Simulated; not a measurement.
# C4H5N: single points with varied inputs

Aim: run C4H5N under a spread of inputs, and see what each costs and gives.

The runs use an electronic-structure code, Gaussian basis; the settings change from run to run.

### 1 The relaxed structure

An earlier PBE0-D4 in a triple-zeta def2 set relaxation fixed the geometry.

SMILES `C=NC#CC`, 10 atoms, charge 0, spin multiplicity 1.

Atoms are counted from 1 here; the program's logs count them from 0.

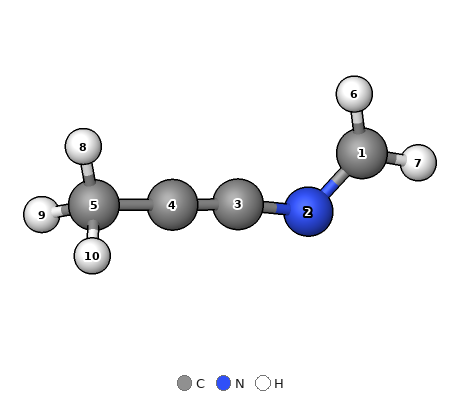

The geometry (carbon grey, nitrogen blue, hydrogen white); atoms are numbered from 1 in the order of the file.

### 2 B97M-V/6-31G

Input file in.yaml:

```yaml
crystal:
  periodic: [false, false, false]
  atoms:
    - {symbol: C, position_ang: [-1.470463, 0.439653, -2.117052]}
    - {symbol: N, position_ang: [-0.902276, -0.530370, -1.526890]}
    - {symbol: C, position_ang: [-0.198610, -0.350654, -0.409643]}
    - {symbol: C, position_ang: [0.459948, -0.309787, 0.600479]}
    - {symbol: C, position_ang: [1.250203, -0.255285, 1.813313]}
    - {symbol: H, position_ang: [-1.423750, 1.471169, -1.757660]}
    - {symbol: H, position_ang: [-2.031289, 0.233208, -3.025185]}
    - {symbol: H, position_ang: [1.313088, 0.759137, 2.214888]}
    - {symbol: H, position_ang: [0.818362, -0.899111, 2.584574]}
    - {symbol: H, position_ang: [2.267886, -0.609159, 1.626277]}
basis:
  gaussian: {orbitals: 6-31G}
hamiltonian: {xc: {name: B97M-V}}
output: {forces: true}
```

On the command line:

```sh
> dft run in.yaml --threads 2 --pin off --events-out ev --progress --plain --max-ram 4352MiB
```

Log:

```text
Functional definition: B97M-V
  name "B97M-V"
  cite "Mardirossian & Head-Gordon, J. Chem. Phys. 142, 074111 (2015) doi:10.1063/1.4907719"
  cite "Becke, J. Chem. Phys. 107, 8554 (1997) doi:10.1063/1.475007"
  cite "Vydrov & Van Voorhis, J. Chem. Phys. 133, 244103 (2010) doi:10.1063/1.3521275"
  # Of w^i u^j: cxij and so on, Table III.
  parameter cx00 = 1.000
  parameter cx01 = 1.308
  parameter cx02 = 1.901
  parameter cx10 = 0.416
  parameter cx11 = 3.070
  parameter css00 = 1.000
  parameter css02 = -1.855
  parameter css10 = -5.668
  parameter css32 = -20.497
  parameter css42 = -20.364
  parameter cos00 = 1.000
  parameter cos01 = 1.573
  parameter cos03 = -6.298
  parameter cos10 = 2.535
  parameter cos32 = -6.427
  parameter b = 6.0
  parameter c = 0.01
  gx(w, u) = cx00 + cx01*u + cx02*u^2 + (cx10 + cx11*u)*w
  gss(w, u) = css00 + css02*u^2 + css10*w + (css32*w^3 + css42*w^4)*u^2
  gos(w, u) = cos00 + cos01*u + cos03*u^3 + cos10*w + cos32*w^3*u^2
  exchange = spin_sum(e_x_unif_s*gx(b97_w, b97_u_x))
  correlation = spin_sum(e_c_pw_mod_same_spin*gss(b97_w, b97_u_same))
      + integral(e_c_pw_mod_opposite_spin*gos(b97_w_opposite, b97_u_opposite)) + vv10(b, c)
800 factors; integrals over basis functions are off by at most 2.5e-4 eV
mean field evaluation 1: about -5709.5832 eV, gradient 4.4e1 eV
mean field evaluation 2: about -5705.8913 eV, gradient 5.7e1 eV
mean field evaluation 4: about -5714.8352 eV, gradient 2.8e0 eV
mean field evaluation 8: about -5714.8447 eV, gradient 1.9e-1 eV
mean field -5714.84477945 eV, -210.0166719838 hartree, gradient 5.6e-5 eV, S^2 0.000000; 0 other end points of the search recorded, 0 dependent functions left out
the calculation of the forces begins
reference -5714.84481643 eV, -210.0166733427 hartree; 18, 18 occupied and 37, 37 virtual orbitals, 800 factors
Total energy: -5714.84481643 eV, -210.0166733427 hartree
Atom 0 at    -1.470463     0.439653    -2.117052 Å, force    -0.779431     0.927550    -0.922478 eV/Å
Atom 1 at    -0.902276    -0.530370    -1.526890 Å, force     0.371021    -0.831656     0.330025 eV/Å
Atom 2 at    -0.198610    -0.350654    -0.409643 Å, force    -0.282701    -0.179839    -0.478579 eV/Å
Atom 3 at     0.459948    -0.309787     0.600479 Å, force     0.654972     0.000693     0.993022 eV/Å
Atom 4 at     1.250203    -0.255285     1.813313 Å, force    -0.089997    -0.003094    -0.138221 eV/Å
Atom 5 at    -1.423750     1.471169    -1.757660 Å, force    -0.067617    -0.020074    -0.108114 eV/Å
Atom 6 at    -2.031289     0.233208    -3.025185 Å, force     0.081438     0.093583     0.149688 eV/Å
Atom 7 at     1.313088     0.759137     2.214888 Å, force     0.043679    -0.017230     0.061495 eV/Å
Atom 8 at     0.818362    -0.899111     2.584574 Å, force     0.048622     0.018054     0.046909 eV/Å
Atom 9 at     2.267886    -0.609159     1.626277 Å, force     0.020016     0.012014     0.066254 eV/Å
Dipole moment:     0.050357     0.337339     0.170038 e Å
```

Wall time 7 s (2 threads of Intel Xeon at 2.50GHz, shared host).

Largest force 1.523 eV/Å, dipole 1.83 D.

### 3 wPBEh/cc-pVDZ

Set apart from the defaults: charge +1, multiplicity 2, atoms shaken by 0.15 Å, the search for lower states set to off.

Input file in.yaml:

```yaml
crystal:
  periodic: [false, false, false]
  atoms:
    - {symbol: C, position_ang: [-1.363654, 0.669256, -2.039066]}
    - {symbol: N, position_ang: [-0.718177, -0.719583, -1.499427]}
    - {symbol: C, position_ang: [-0.043179, -0.370822, -0.369357]}
    - {symbol: C, position_ang: [0.443088, -0.324063, 0.394933]}
    - {symbol: C, position_ang: [1.235415, -0.073484, 1.714091]}
    - {symbol: H, position_ang: [-1.608852, 1.468134, -1.809922]}
    - {symbol: H, position_ang: [-1.654077, 0.474795, -2.853818]}
    - {symbol: H, position_ang: [1.125315, 0.592874, 1.926764]}
    - {symbol: H, position_ang: [0.649501, -0.633336, 2.589194]}
    - {symbol: H, position_ang: [2.378789, -0.568716, 1.431972]}
basis:
  gaussian: {orbitals: cc-pVDZ}
total_charge: 1
magnetization: {spin_polarized: true, initial_magnetization: 1}
hamiltonian: {xc: {name: wPBEh}}
scf: {lower_state_search: off}
output: {forces: true}
```

Launched as before.

Log:

```text
Functional definition: wPBEh
  name "wPBEh"
  cite "Heyd, Scuseria & Ernzerhof, J. Chem. Phys. 118, 8207 (2003) doi:10.1063/1.1564060"
  cite "Krukau, Vydrov, Izmaylov & Scuseria, J. Chem. Phys. 125, 224106 (2006) doi:10.1063/1.2404663"
  cite "Heyd & Scuseria, J. Chem. Phys. 120, 7274 (2004) doi:10.1063/1.1668634"
  cite "Ernzerhof & Perdew, J. Chem. Phys. 109, 3313 (1998) doi:10.1063/1.476928"
  cite "Perdew, Burke & Ernzerhof, Phys. Rev. Lett. 77, 3865 (1996) doi:10.1103/PhysRevLett.77.3865"
  parent pbe
  parameter a = 0.25
  parameter omega = 0.11/bohr
  exchange = wpbe_x - a*pbe_x_sr(omega) + a*exact_x_sr(omega)
  correlation = pbe_c
these checks for a lower state are left out or cut short: stability, starts, cluster_reference, orbital_swaps, neighbouring_geometries, increment
878 factors; integrals over basis functions are off by at most 1.1e-3 eV
86 factors; integrals over basis functions are off by at most 4.9e-7 eV
mean field evaluation 1: about -5664.6344 eV, gradient 5.0e1 eV
mean field evaluation 2: about -5597.2928 eV, gradient 1.1e2 eV
mean field evaluation 4: about -5678.4089 eV, gradient 8.2e0 eV
mean field evaluation 8: about -5678.7689 eV, gradient 9.5e-1 eV
mean field evaluation 16: about -5679.2038 eV, gradient 1.3e-2 eV
mean field evaluation 32: about -5679.2039 eV, gradient 4.4e-6 eV
mean field -5679.20385010 eV, -208.7068919886 hartree, gradient 4.4e-6 eV, S^2 0.764169; 0 other end points of the search recorded, 0 dependent functions left out
the calculation of the forces begins
reference -5679.20388316 eV, -208.7068932035 hartree; 18, 17 occupied and 77, 78 virtual orbitals, 878 factors
Total energy: -5679.20388316 eV, -208.7068932035 hartree
Atom 0 at    -1.363654     0.669256    -2.039066 Å, force     9.807750   -17.712493     7.089201 eV/Å
Atom 1 at    -0.718177    -0.719583    -1.499427 Å, force    -1.519010     7.474316     0.343676 eV/Å
Atom 2 at    -0.043179    -0.370822    -0.369357 Å, force   -46.112190    -6.929089   -73.347128 eV/Å
Atom 3 at     0.443088    -0.324063     0.394933 Å, force    47.179232     6.282014    75.296304 eV/Å
Atom 4 at     1.235415    -0.073484     1.714091 Å, force     5.970981   -47.657076   -16.076884 eV/Å
Atom 5 at    -1.608852     1.468134    -1.809922 Å, force    -3.615439    15.092149     6.570212 eV/Å
Atom 6 at    -1.654077     0.474795    -2.853818 Å, force    -4.280237    -3.410872   -13.023455 eV/Å
Atom 7 at     1.125315     0.592874     1.926764 Å, force    -5.697240    45.042238    13.435074 eV/Å
Atom 8 at     0.649501    -0.633336     2.589194 Å, force     1.551130     0.098236    -1.798635 eV/Å
Atom 9 at     2.378789    -0.568716     1.431972 Å, force    -3.284977     1.720577     1.511634 eV/Å
Dipole moment:    -0.327325     0.504486    -0.331187 e Å
Checks for a lower state left out: stability, starts, cluster_reference, orbital_swaps, neighbouring_geometries, increment
```

Wall time 12 s (2 threads of Intel Xeon at 2.50GHz, shared host).

Largest force 89.078 eV/Å, ⟨S²⟩ 0.764.

### 4 PBE0/def2-mTZVP

This run has unrestricted orbitals, a point charge of -1.00 e beside it, D4 dispersion.

Input file in.yaml:

```yaml
crystal:
  periodic: [false, false, false]
  atoms:
    - {symbol: C, position_ang: [-1.470463, 0.439653, -2.117052]}
    - {symbol: N, position_ang: [-0.902276, -0.530370, -1.526890]}
    - {symbol: C, position_ang: [-0.198610, -0.350654, -0.409643]}
    - {symbol: C, position_ang: [0.459948, -0.309787, 0.600479]}
    - {symbol: C, position_ang: [1.250203, -0.255285, 1.813313]}
    - {symbol: H, position_ang: [-1.423750, 1.471169, -1.757660]}
    - {symbol: H, position_ang: [-2.031289, 0.233208, -3.025185]}
    - {symbol: H, position_ang: [1.313088, 0.759137, 2.214888]}
    - {symbol: H, position_ang: [0.818362, -0.899111, 2.584574]}
    - {symbol: H, position_ang: [2.267886, -0.609159, 1.626277]}
basis:
  gaussian: {orbitals: def2-mTZVP, point_charges: [{charge: -1.00, position_ang: [6.922, 0.597, 0.493]}]}
magnetization: {spin_polarized: true, initial_magnetization: 0}
hamiltonian: {xc: {name: PBE0}, dispersion: d4}
output: {forces: true}
```

The command is unchanged.

Log:

```text
Functional definition: PBE0
  name "PBE0"
  cite "Adamo & Barone, J. Chem. Phys. 110, 6158 (1999) doi:10.1063/1.478522"
  cite "Perdew, Burke & Ernzerhof, Phys. Rev. Lett. 77, 3865 (1996) doi:10.1103/PhysRevLett.77.3865"
  parent pbe
  parameter a = 0.25
  parameter kappa = 0.804
  parameter beta = 0.06672455060314922
  exchange = (1 - a)*pbe_x(kappa = kappa, mu = beta*pi^2/3) + a*exact_x
  correlation = pbe_c(beta = beta)
1038 factors; integrals over basis functions are off by at most 1.1e-3 eV
mean field evaluation 1: about -5704.4475 eV, gradient 3.9e1 eV
mean field evaluation 2: about -5703.4327 eV, gradient 4.0e1 eV
mean field evaluation 4: about -5711.5085 eV, gradient 2.1e0 eV
mean field evaluation 8: about -5711.5227 eV, gradient 5.3e-2 eV
mean field -5711.52274273 eV, -209.8945893860 hartree, gradient 5.9e-5 eV, S^2 0.000000; 0 other end points of the search recorded, 0 dependent functions left out
the calculation of the forces begins
reference -5711.52277482 eV, -209.8945905654 hartree; 18, 18 occupied and 92, 92 virtual orbitals, 1038 factors
Total energy: -5711.65509331 eV, -209.8994531802 hartree
Atom 0 at    -1.470463     0.439653    -2.117052 Å, force    -0.029436     0.065610    -0.021842 eV/Å
Atom 1 at    -0.902276    -0.530370    -1.526890 Å, force    -0.011824    -0.117695    -0.018441 eV/Å
Atom 2 at    -0.198610    -0.350654    -0.409643 Å, force    -0.002517    -0.025097     0.029220 eV/Å
Atom 3 at     0.459948    -0.309787     0.600479 Å, force     0.021445    -0.003126     0.099494 eV/Å
Atom 4 at     1.250203    -0.255285     1.813313 Å, force     0.025823    -0.004681    -0.028926 eV/Å
Atom 5 at    -1.423750     1.471169    -1.757660 Å, force    -0.006016     0.034913    -0.033525 eV/Å
Atom 6 at    -2.031289     0.233208    -3.025185 Å, force    -0.002864     0.025610    -0.007396 eV/Å
Atom 7 at     1.313088     0.759137     2.214888 Å, force     0.037848    -0.021595    -0.027074 eV/Å
Atom 8 at     0.818362    -0.899111     2.584574 Å, force    -0.014945    -0.014325    -0.000175 eV/Å
Atom 9 at     2.267886    -0.609159     1.626277 Å, force     0.009965     0.062836    -0.014744 eV/Å
Dipole moment:     0.177555     0.327581     0.202929 e Å
```

Run time: 13 s. Hardware: 2 threads of Intel Xeon at 2.50GHz, shared host.

Largest force 0.120 eV/Å, dipole 2.04 D, ⟨S²⟩ 0.000.

### 5 r2SCAN/x2c-TZVPPall

in.yaml, as its differences from that of step 4:

```diff
@@ -14,5 +14,3 @@
 basis:
-  gaussian: {orbitals: def2-mTZVP, point_charges: [{charge: -1.00, position_ang: [6.922, 0.597, 0.493]}]}
-magnetization: {spin_polarized: true, initial_magnetization: 0}
-hamiltonian: {xc: {name: PBE0}, dispersion: d4}
-output: {forces: true}
+  gaussian: {orbitals: x2c-TZVPPall}
+hamiltonian: {xc: {name: r2SCAN}}
```

Same command.

Log:

```text
Functional definition: r2SCAN
  name "r2SCAN"
  cite "Furness, Kaplan, Ning, Perdew & Sun, J. Phys. Chem. Lett. 11, 8208 (2020) doi:10.1021/acs.jpclett.0c02405"
  cite "Furness, Kaplan, Ning, Perdew & Sun, J. Phys. Chem. Lett. 11, 9248 (2020) doi:10.1021/acs.jpclett.0c03077"
  parent r2scan
  parameter k0 = 0.174
  parameter k1 = 0.065
  parameter a1 = 4.9479
  exchange = r2scan_x(k0 = k0, k1 = k1, a1 = a1)
  correlation = r2scan_c
1170 factors; their error is unknown
mean field evaluation 1: about -5707.7335 eV, gradient 6.6e1 eV
mean field evaluation 2: about -5700.6066 eV, gradient 8.1e1 eV
mean field evaluation 4: about -5717.8421 eV, gradient 6.4e0 eV
mean field evaluation 8: about -5717.9530 eV, gradient 2.7e-1 eV
mean field evaluation 16: about -5717.9237 eV, gradient 1.5e-3 eV
mean field -5717.92368313 eV, -210.1298196070 hartree, gradient 1.2e-5 eV, S^2 0.000000; 0 other end points of the search recorded, 0 dependent functions left out
reference -5717.92369513 eV, -210.1298200480 hartree; 18, 18 occupied and 207, 207 virtual orbitals, 1170 factors
Total energy: -5717.92369513 eV, -210.1298200480 hartree
Relativity: scalar
```

Wall time 14 s (2 threads of Intel Xeon at 2.50GHz, shared host).

(Continued in part 2 of 2.)
